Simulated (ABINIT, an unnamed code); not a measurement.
# Quasiparticle gap of LiHF2 (C2/m) in ABINIT, part 2 of 3

Wanted: ground state, empty states, screening and self-energy for LiHF2 (C2/m).

ABINIT 10.8.3.22 (patched build); PBEsol and many-body steps on it, plane waves. Known limits of the many-body steps: not at the basis limit; coarse k mesh.

So far. Step 2 (Ground state): The gap is indirect, with the least direct gap 0.13 eV higher.

**3. Bands along the symmetry lines**

Level of this step: DFT, PBEsol, plane waves, norm-conserving pseudopotentials (ABINIT).

Levels along a band path, at the cheap level, show where the edges lie and whether the meshes to come will hold them.

Input file run.abi:

```
acell 3*1.0 Angstrom
rprim 
  2.547496000000 -1.534899000000 0.000000000000
  2.547496000000 1.534899000000 0.000000000000
  -2.526944000000 -0.000000000000 4.201520000000
ntypat 3
znucl 3 1 9
natom 4
typat 1 2 3 3
xred 
  0.000000000000 0.000000000000 0.000000000000
  0.000000000000 0.000000000000 0.500000000000
  0.209803000000 0.209803000000 0.750702000000
  0.790197000000 0.790197000000 0.249298000000
pp_dirpath "pseudos"
pseudos "Li.upf, H.upf, F.upf"
ecut 36
iscf -2
irdden 1
kptopt 0
nkpt 76
kpt 
  0.00000000 0.00000000 0.00000000
  -0.04669799 0.04669799 0.00000000
  -0.09339598 0.09339598 0.00000000
  -0.14009397 0.14009397 0.00000000
  -0.18679196 0.18679196 0.00000000
  -0.23348995 0.23348995 0.00000000
  -0.28018794 0.28018794 0.00000000
  -0.32688593 0.32688593 0.00000000
  -0.37358392 0.37358392 -0.00000000
  -0.62641608 -0.37358392 0.00000000
  -0.61061407 -0.38938593 0.00000000
  -0.59481206 -0.40518794 0.00000000
  -0.57901005 -0.42098995 0.00000000
  -0.56320804 -0.43679196 0.00000000
  -0.54740603 -0.45259397 0.00000000
  -0.53160402 -0.46839598 0.00000000
  -0.51580201 -0.48419799 0.00000000
  -0.50000000 -0.50000000 0.00000000
  -0.43750000 -0.43750000 0.00000000
  -0.37500000 -0.37500000 0.00000000
  -0.31250000 -0.31250000 0.00000000
  -0.25000000 -0.25000000 0.00000000
  -0.18750000 -0.18750000 0.00000000
  -0.12500000 -0.12500000 0.00000000
  -0.06250000 -0.06250000 0.00000000
  0.00000000 0.00000000 0.00000000
  -0.06250000 -0.06250000 0.06250000
  -0.12500000 -0.12500000 0.12500000
  -0.18750000 -0.18750000 0.18750000
  -0.25000000 -0.25000000 0.25000000
  -0.31250000 -0.31250000 0.31250000
  -0.37500000 -0.37500000 0.37500000
  -0.43750000 -0.43750000 0.43750000
  -0.50000000 -0.50000000 0.50000000
  -0.52407588 -0.47592412 0.50000000
  -0.54815177 -0.45184823 0.50000000
  -0.57222765 -0.42777235 0.50000000
  -0.59630353 -0.40369647 0.50000000
  -0.62037942 -0.37962058 0.50000000
  -0.64445530 -0.35554470 0.50000000
  -0.66853119 -0.33146881 0.50000000
  -0.69260707 -0.30739293 0.50000000
  -0.30739293 0.30739293 0.50000000
  -0.26896881 0.26896881 0.50000000
  -0.23054470 0.23054470 0.50000000
  -0.19212058 0.19212058 0.50000000
  -0.15369647 0.15369647 0.50000000
  -0.11527235 0.11527235 0.50000000
  -0.07684823 0.07684823 0.50000000
  -0.03842412 0.03842412 0.50000000
  0.00000000 0.00000000 0.50000000
  0.00000000 0.00000000 0.43750000
  0.00000000 0.00000000 0.37500000
  0.00000000 0.00000000 0.31250000
  0.00000000 0.00000000 0.25000000
  0.00000000 0.00000000 0.18750000
  0.00000000 0.00000000 0.12500000
  0.00000000 0.00000000 0.06250000
  0.00000000 0.00000000 0.00000000
  -0.50000000 0.00000000 0.50000000
  -0.43750000 0.00000000 0.43750000
  -0.37500000 0.00000000 0.37500000
  -0.31250000 0.00000000 0.31250000
  -0.25000000 0.00000000 0.25000000
  -0.18750000 0.00000000 0.18750000
  -0.12500000 0.00000000 0.12500000
  -0.06250000 0.00000000 0.06250000
  0.00000000 0.00000000 0.00000000
  -0.06250000 0.00000000 0.00000000
  -0.12500000 0.00000000 0.00000000
  -0.18750000 0.00000000 0.00000000
  -0.25000000 0.00000000 0.00000000
  -0.31250000 0.00000000 0.00000000
  -0.37500000 0.00000000 0.00000000
  -0.43750000 0.00000000 0.00000000
  -0.50000000 0.00000000 -0.00000000
istwfk *1
nband 16
nbdbuf 2
tolwfr 1e-08
nstep 40
prtwf 0
prtvol 0
indata_prefix "in"
outdata_prefix "out"
tmpdata_prefix "tmp"
```

Command:

```
$ abinit run.abi > log
```

Numbers of over 12 decimals in the logs are rounded to 6 here.

Output:

```text
.Version 10.8.3.22 of ABINIT. v10.8.2 released Aug 2026.

 Symmetries : space group C2/m (# 12); Bravais mC (1-face-center monocl.)
[... echo of the input left out ...]
== DATASET  1 ==================================================================
-   mpi_nproc: 1, omp_nthreads: -1 (-1 if OMP is not activated)

--- !DatasetInfo
iteration_state: {dtset: 1, }
dimensions: {natom: 4, nkpt: 76, mband: 16, nsppol: 1, nspinor: 1, nspden: 1, mpw: 2327, }
cutoff_energies: {ecut:  36.0, pawecutdg:  -1.0, }
electrons: {nelect:   1.80000000E+01, charge:   0.00000000E+00, occopt:   1.00000000E+00, tsmear:   1.00000000E-02, }

 Real(R)+Recip(G) space primitive vectors, cartesian coordinates (Bohr,Bohr^-1):
 R(1)=  4.8140697 -2.9005387  0.0000000  G(1)=  0.1038622 -0.1723818  0.0624664
 R(2)=  4.8140697  2.9005387  0.0000000  G(2)=  0.1038622  0.1723818  0.0624664
 R(3)= -4.7752321  0.0000000  7.9397221  G(3)=  0.0000000  0.0000000  0.1259490
 Unit cell volume ucvol=  2.2173096E+02 bohr^3
 Angles (23,13,12)=  1.16197186E+02  1.16197186E+02  6.21390048E+01 degrees

 getcut: wavevector=  0.0000  0.0000  0.0000  ngfft=  32  32  54
         ecut(hartree)=     36.000   => boxcut(ratio)=   2.10945

--- Pseudopotential description ------------------------------------------------
- Li Generated using ONCVPSP code by D. R. Hamann
-  3.00000   3.00000  180301                  znucl, zion, pspdat
12 -116133 1 -1 1944                          pspcod,pspxc,lmax,lloc,mmax
     nproj     2     2     0
  pspatm : epsatm=    2.60875052
         --- l  ekb(1:nproj) -->
             0   -4.855856   -1.482423
             1   -2.171544   -0.427615
 pspatm: atomic psp has been read  and splines computed

- H Generated using ONCVPSP code by D. R. Hamann
-  1.00000   1.00000  180301                  znucl, zion, pspdat
12 -116133 1 -1 1180                          pspcod,pspxc,lmax,lloc,mmax
     nproj     2     1     0
  pspatm : epsatm=    0.35585368
         --- l  ekb(1:nproj) -->
             0   -1.674911   -0.523609
             1   -0.494138
 pspatm: atomic psp has been read  and splines computed

- F Generated using ONCVPSP code by D. R. Hamann
-  9.00000   7.00000  180301                  znucl, zion, pspdat
12 -116133 2 -1 832                           pspcod,pspxc,lmax,lloc,mmax
     nproj     2     2     1
  pspatm : epsatm=    4.89824381
         --- l  ekb(1:nproj) -->
[...]
2   -2.394754
 pspatm: atomic psp has been read  and splines computed

--------------------------------------------------------------------------------

================================================================================
 prteigrs : about to open file out_EIG
 Non-SCF case, kpt    1 (  0.00000  0.00000  0.00000), residuals and eigenvalues=
  1.38E-09  8.53E-10  1.34E-09  4.16E-09  5.17E-09  2.14E-09  3.42E-09  3.66E-09
[...]
Non-SCF case, kpt    3 ( -0.09340  0.09340  0.00000), residuals and eigenvalues=
[...]
5.8132E-01  5.9504E-01  6.2356E-01  6.5631E-01
[...]
Non-SCF case, kpt   75 ( -0.43750  0.00000  0.00000), residuals and eigenvalues=
[...]
Non-SCF case, kpt   76 ( -0.50000  0.00000 -0.00000), residuals and eigenvalues=
[...]
-1.5606E+00 -8.4315E-01 -8.0705E-01 -2.5898E-01 -1.8092E-01 -1.4901E-01
 -1.3687E-01 -1.2937E-01 -1.0082E-01  3.9810E-01  4.2974E-01  4.4976E-01
[...]
--- !ResultsGS
iteration_state: {dtset: 1, }
comment   : Summary of ground state results
lattice_vectors:
- [  4.8140697,  -2.9005387,   0.0000000, ]
- [  4.8140697,   2.9005387,   0.0000000, ]
- [ -4.7752321,  -0.0000000,   7.9397221, ]
lattice_lengths: [   5.62036,    5.62036,    9.26510, ]
lattice_angles: [116.197, 116.197,  62.139, ] # degrees, (23, 13, 12)
lattice_volume:   2.2173096E+02
convergence: {deltae:  0.000E+00, res2:  0.000E+00, residm:  9.988E-09, diffor:  0.000E+00, }
etotal    :  -5.70206115E+01
entropy   :   0.00000000E+00
fermie    :  -9.54477673E-02
cartesian_stress_tensor: null
pressure_GPa: null
xred      :
- [  0.0000E+00,   0.0000E+00,   0.0000E+00, Li]
- [ -1.8873E-18,  -1.8873E-18,   5.0000E-01,  H]
- [  2.0980E-01,   2.0980E-01,   7.5070E-01,  F]
- [  7.9020E-01,   7.9020E-01,   2.4930E-01,  F]
cartesian_forces: null
force_length_stats: {min: null, max: null, mean: null, }

 Integrated electronic density in atomic spheres:
 ------------------------------------------------
 Atom  Sphere_radius  Integrated_density
[...]
================================================================================

 ----iterations are completed or convergence reached----

 Mean square residual over all n,k,spin=   40.859E-10; max=  99.880E-10
 reduced coordinates (array xred) for    4 atoms
[...]
0.209803000000      0.209803000000      0.750702000000
       0.790197000000      0.790197000000      0.249298000000

 cartesian coordinates (angstrom) at end:
[...]
3     -0.828037    -0.000000     3.154089
    4      3.396085     0.000000     1.047431
 length scales=  1.889726125908  1.889726125908  1.889726125908 bohr
              =  1.000000000000  1.000000000000  1.000000000000 angstroms
 prteigrs : about to open file out_EIG
 Eigenvalues (hartree) for nkpt=  76  k points:
 kpt#   1, nband= 16, wtk=  1.00000, kpt=  0.0000  0.0000  0.0000 (reduced coord)
[...]
kpt#   2, nband= 16, wtk=  1.00000, kpt= -0.0467  0.0467  0.0000 (reduced coord)
[...]
kpt#   3, nband= 16, wtk=  1.00000, kpt= -0.0934  0.0934  0.0000 (reduced coord)
[...]
kpt#  75, nband= 16, wtk=  1.00000, kpt= -0.4375  0.0000  0.0000 (reduced coord)
[...]
kpt#  76, nband= 16, wtk=  1.00000, kpt= -0.5000  0.0000  0.0000 (reduced coord)
  -1.56058   -0.84315   -0.80705   -0.25898   -0.18092   -0.14901   -0.13687   -0.12937
  -0.10082    0.39810    0.42974    0.44976    0.53047    0.56556    0.58549    0.62687

== END DATASET(S) ==============================================================
================================================================================

 -outvars: echo values of variables after computation  --------
            nband          16
             nkpt          76
          spgroup          12
 [... the other variables as echoed above ...]

 Calculation completed.
```

Numbers from this step:

```yaml
gap: 8.408 eV
k_of_the_valence_top: 0, 0, 0.5
k_of_the_conduction_bottom: 0, 0, 0
least_direct_gap: 8.531 eV
```

The gap is 8.408 eV, +0.003 eV from the run before at this level.

Electronic bands along the path, in eV, zero at the top of the highest filled band:

| point | band 6 | band 7 | band 8 | band 9 | band 10 | band 11 | band 12 | band 13 |
| --- | --- | --- | --- | --- | --- | --- | --- | --- |
| Γ | -0.32 | -0.24 | -0.21 | -0.12 | 8.41 | 12.75 | 17.61 | 18.99 |
| C | -1.59 | -0.86 | -0.59 | -0.32 | 14.07 | 14.12 | 14.84 | 15.37 |
| jump to C2 | -1.59 | -0.86 | -0.59 | -0.32 | 14.07 | 14.12 | 14.84 | 15.37 |
| Y2 | -1.24 | -0.72 | -0.63 | -0.07 | 12.99 | 14.07 | 15.20 | 15.65 |
| Γ | -0.32 | -0.24 | -0.21 | -0.12 | 8.41 | 12.75 | 17.61 | 18.99 |
| M2 | -1.54 | -0.72 | -0.71 | -0.66 | 12.15 | 14.70 | 16.29 | 17.42 |
| D | -1.72 | -1.62 | -0.70 | -0.36 | 14.27 | 14.40 | 14.71 | 16.13 |
| jump to D2 | -1.72 | -1.62 | -0.70 | -0.36 | 14.27 | 14.40 | 14.71 | 16.13 |
| A | -0.53 | -0.42 | -0.11 | 0.00 | 9.59 | 12.28 | 17.04 | 19.19 |
| Γ | -0.32 | -0.24 | -0.21 | -0.12 | 8.41 | 12.75 | 17.61 | 18.99 |
| jump to L2 | -0.98 | -0.61 | -0.39 | -0.32 | 11.58 | 14.21 | 15.98 | 17.32 |
| Γ | -0.32 | -0.24 | -0.21 | -0.12 | 8.41 | 12.75 | 17.61 | 18.99 |
| V2 | -1.45 | -1.12 | -0.92 | -0.14 | 13.43 | 14.29 | 14.84 | 17.04 |

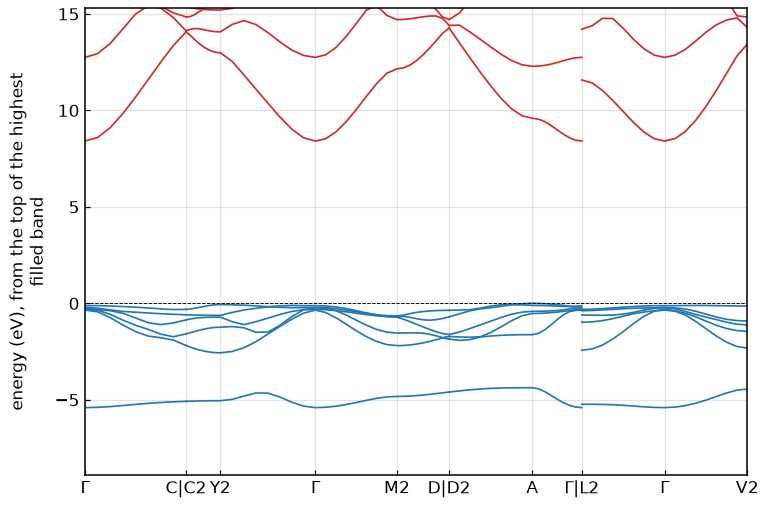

Electronic bands along the path; lines of filled and empty bands in two colours.

**4. Empty states on the mesh, 4×4×2 mesh, 29 bands**

The sums over transitions need many empty states on a uniform mesh; this step solves for them.

Input file run.abi:

```
acell 3*1.0 Angstrom
rprim 
  2.547496000000 -1.534899000000 0.000000000000
  2.547496000000 1.534899000000 0.000000000000
  -2.526944000000 -0.000000000000 4.201520000000
ntypat 3
znucl 3 1 9
natom 4
typat 1 2 3 3
xred 
  0.000000000000 0.000000000000 0.000000000000
  0.000000000000 0.000000000000 0.500000000000
  0.209803000000 0.209803000000 0.750702000000
  0.790197000000 0.790197000000 0.249298000000
pp_dirpath "pseudos"
pseudos "Li.upf, H.upf, F.upf"
ecut 36
ngkpt 4 4 2
nshiftk 1
shiftk 0 0 0
kptopt 1
chksymbreak 0
iscf -2
irdden 1
istwfk *1
nband 29
nbdbuf 4
tolwfr 1e-09
nstep 60
prtvol 0
indata_prefix "in"
outdata_prefix "out"
tmpdata_prefix "tmp"
```

Command:

```
$ abinit run.abi > log
```

Output:

```text
.Version 10.8.3.22 of ABINIT. v10.8.2 released Aug 2026.

 Symmetries : space group C2/m (# 12); Bravais mC (1-face-center monocl.)
[... echo of the input left out ...]
== DATASET  1 ==================================================================
-   mpi_nproc: 1, omp_nthreads: -1 (-1 if OMP is not activated)

--- !DatasetInfo
iteration_state: {dtset: 1, }
dimensions: {natom: 4, nkpt: 14, mband: 29, nsppol: 1, nspinor: 1, nspden: 1, mpw: 2327, }
cutoff_energies: {ecut:  36.0, pawecutdg:  -1.0, }
electrons: {nelect:   1.80000000E+01, charge:   0.00000000E+00, occopt:   1.00000000E+00, tsmear:   1.00000000E-02, }

 Real(R)+Recip(G) space primitive vectors, cartesian coordinates (Bohr,Bohr^-1):
 R(1)=  4.8140697 -2.9005387  0.0000000  G(1)=  0.1038622 -0.1723818  0.0624664
 R(2)=  4.8140697  2.9005387  0.0000000  G(2)=  0.1038622  0.1723818  0.0624664
 R(3)= -4.7752321  0.0000000  7.9397221  G(3)=  0.0000000  0.0000000  0.1259490
 Unit cell volume ucvol=  2.2173096E+02 bohr^3
 Angles (23,13,12)=  1.16197186E+02  1.16197186E+02  6.21390048E+01 degrees

 getcut: wavevector=  0.0000  0.0000  0.0000  ngfft=  32  32  54
         ecut(hartree)=     36.000   => boxcut(ratio)=   2.10945

--- Pseudopotential description ------------------------------------------------
- Li Generated using ONCVPSP code by D. R. Hamann
-  3.00000   3.00000  180301                  znucl, zion, pspdat
12 -116133 1 -1 1944                          pspcod,pspxc,lmax,lloc,mmax
     nproj     2     2     0
  pspatm : epsatm=    2.60875052
         --- l  ekb(1:nproj) -->
             0   -4.855856   -1.482423
             1   -2.171544   -0.427615
 pspatm: atomic psp has been read  and splines computed

- H Generated using ONCVPSP code by D. R. Hamann
-  1.00000   1.00000  180301                  znucl, zion, pspdat
12 -116133 1 -1 1180                          pspcod,pspxc,lmax,lloc,mmax
     nproj     2     1     0
  pspatm : epsatm=    0.35585368
         --- l  ekb(1:nproj) -->
             0   -1.674911   -0.523609
             1   -0.494138
 pspatm: atomic psp has been read  and splines computed

- F Generated using ONCVPSP code by D. R. Hamann
-  9.00000   7.00000  180301                  znucl, zion, pspdat
12 -116133 2 -1 832                           pspcod,pspxc,lmax,lloc,mmax
     nproj     2     2     1
  pspatm : epsatm=    4.89824381
         --- l  ekb(1:nproj) -->
[...]
2   -2.394754
 pspatm: atomic psp has been read  and splines computed

--------------------------------------------------------------------------------

================================================================================
 prteigrs : about to open file out_EIG
 Non-SCF case, kpt    1 (  0.00000  0.00000  0.00000), residuals and eigenvalues=
  7.45E-11  6.15E-10  4.73E-10  6.27E-11  3.62E-10  7.56E-10  5.72E-11  4.85E-11
  3.87E-10  7.38E-11  6.24E-11  4.74E-11  6.15E-10  9.13E-10  6.07E-11  3.90E-11
  3.96E-11  1.12E-10  7.16E-10  6.59E-10  4.11E-10  2.21E-10  3.14E-10  1.54E-10
  6.65E-10  6.81E-10  1.51E-09  1.74E-08  5.39E-05
 -1.5615E+00 -8.5973E-01 -8.0305E-01 -2.9430E-01 -1.0859E-01 -1.0728E-01
 -1.0442E-01 -1.0324E-01 -1.0010E-01  2.1342E-01  3.7287E-01  5.5164E-01
  6.0248E-01  6.0363E-01  6.3679E-01  7.4706E-01  8.3642E-01  8.5245E-01
  9.2495E-01  9.4834E-01  9.4847E-01  9.9702E-01  1.0483E+00  1.0962E+00
  1.1653E+00  1.1941E+00  1.2479E+00  1.2785E+00  1.4265E+00
 prteigrs : prtvol=0 or 1, do not print more k-points.

--- !ResultsGS
iteration_state: {dtset: 1, }
comment   : Summary of ground state results
lattice_vectors:
- [  4.8140697,  -2.9005387,   0.0000000, ]
- [  4.8140697,   2.9005387,   0.0000000, ]
- [ -4.7752321,  -0.0000000,   7.9397221, ]
lattice_lengths: [   5.62036,    5.62036,    9.26510, ]
lattice_angles: [116.197, 116.197,  62.139, ] # degrees, (23, 13, 12)
lattice_volume:   2.2173096E+02
convergence: {deltae:  0.000E+00, res2:  0.000E+00, residm:  9.978E-10, diffor:  0.000E+00, }
etotal    :  -5.70206115E+01
entropy   :   0.00000000E+00
fermie    :  -9.54477673E-02
cartesian_stress_tensor: null
pressure_GPa: null
xred      :
- [  0.0000E+00,   0.0000E+00,   0.0000E+00, Li]
- [ -1.8873E-18,  -1.8873E-18,   5.0000E-01,  H]
- [  2.0980E-01,   2.0980E-01,   7.5070E-01,  F]
- [  7.9020E-01,   7.9020E-01,   2.4930E-01,  F]
cartesian_forces: null
force_length_stats: {min: null, max: null, mean: null, }

 Integrated electronic density in atomic spheres:
 ------------------------------------------------
 Atom  Sphere_radius  Integrated_density
[...]
================================================================================

 ----iterations are completed or convergence reached----

 Mean square residual over all n,k,spin=   36.341E-11; max=  99.775E-11
 reduced coordinates (array xred) for    4 atoms
[...]
0.209803000000      0.209803000000      0.750702000000
       0.790197000000      0.790197000000      0.249298000000

 cartesian coordinates (angstrom) at end:
    1      0.000000     0.000000     0.000000
    2     -1.263472    -0.000000     2.100760
    3     -0.828037    -0.000000     3.154089
    4      3.396085     0.000000     1.047431
 length scales=  1.889726125908  1.889726125908  1.889726125908 bohr
              =  1.000000000000  1.000000000000  1.000000000000 angstroms
 prteigrs : about to open file out_EIG
 Eigenvalues (hartree) for nkpt=  14  k points:
 kpt#   1, nband= 29, wtk=  0.03125, kpt=  0.0000  0.0000  0.0000 (reduced coord)
  -1.56146   -0.85973   -0.80305   -0.29430   -0.10859   -0.10728   -0.10442   -0.10324
  -0.10010    0.21342    0.37287    0.55164    0.60248    0.60363    0.63679    0.74706
   0.83642    0.85245    0.92495    0.94834    0.94847    0.99702    1.04828    1.09624
   1.16534    1.19406    1.24794    1.27851    1.42649
 prteigrs : prtvol=0 or 1, do not print more k-points.

== END DATASET(S) ==============================================================
================================================================================

 -outvars: echo values of variables after computation  --------
            nband          29
             nkpt          14
          spgroup          12
 [... the other variables as echoed above ...]

 Calculation completed.
```

Numbers from this step:

| Item | Value |
| --- | --- |
| gap | 8.408 eV |
| k of the valence top | 0, 0, 0.5 |
| k of the conduction bottom | 0, 0, 0 |
| least direct gap | 8.531 eV |
| k points computed | 14 |
| lowest point of the top converged band, above the valence top | 34.24 eV |

On this mesh the gap is 8.408 eV.

[end of part 2 of 3]

[Paths, hosts, dates, memory and timing lines, banners, echoed tables and standing remarks are left out of the program output.]

[Logs are printed without paths, hosts, clocks, repeated set-up lines and the standing remarks that a program may print on its own settings, such as how far it seeks lower states.]

[Runs of the session that timed out or met a known fault of the program may be left out.]

[Hosts, paths, dates, database ids (printed as entryN), source tags and the programs' standing remarks are cut or masked in the printed files.]

[G0W0 gaps are taken among the corrected bands and points alone; a level outside them can change the order at an edge.]

[Where the unnamed code stands beside ABINIT at settings called matched, ABINIT's density can come from a denser mesh and the files from another edition; pairs whose starting gaps differed by over 0.03 eV were left out, so agreement reads better than it is.]
